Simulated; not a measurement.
# Vibrational spectrum of crystalline Zr

Zirconium (Zr), hexagonal, space group P6₃/mmc (No. 194), with a = 3.235 Å and c = 5.165 Å. The phonons were computed with PBE by linear response on a 6 × 6 × 4 mesh of wavevectors (a plane-wave cutoff of 420 eV and 18 × 18 × 12 k-points), at the computed lattice constants. The density of states is smoothed a little. Dots mark the points of the path between which the lines are smooth curves.

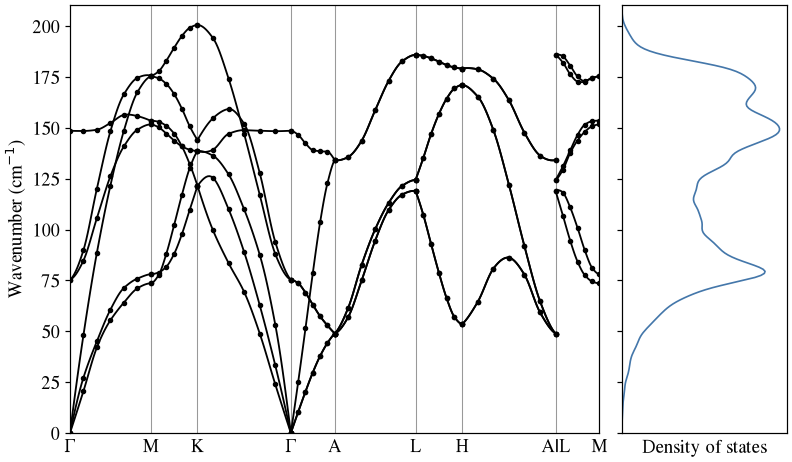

## Questions

1. What is the highest frequency on the path, in cm⁻¹ and in meV?
2. Which of the acoustic branches coincide along a line from Γ?
3. How many atoms does the primitive cell hold, judging by the number of branches?

## Answers

1. 201 cm⁻¹, which is 24.9 meV.
2. Along Γ–A, for example, the two lowest branches coincide: they are the transverse acoustic pair, which reaches 48.9 cm⁻¹ at A.
3. Two: there are 6 branches, three for each atom.

Cost of the run (DFPT phonons and electron-phonon coupling, PBE, Zr, 2 atoms, k-mesh 18×18×12, cutoff 420 eV, q-mesh 6×6×4, dense mesh 36×36×20): 4.6 min of wall time on 1 × NVIDIA GB200 (shared by up to 2 runs) with 16 threads of Arm Neoverse V2, shared host.
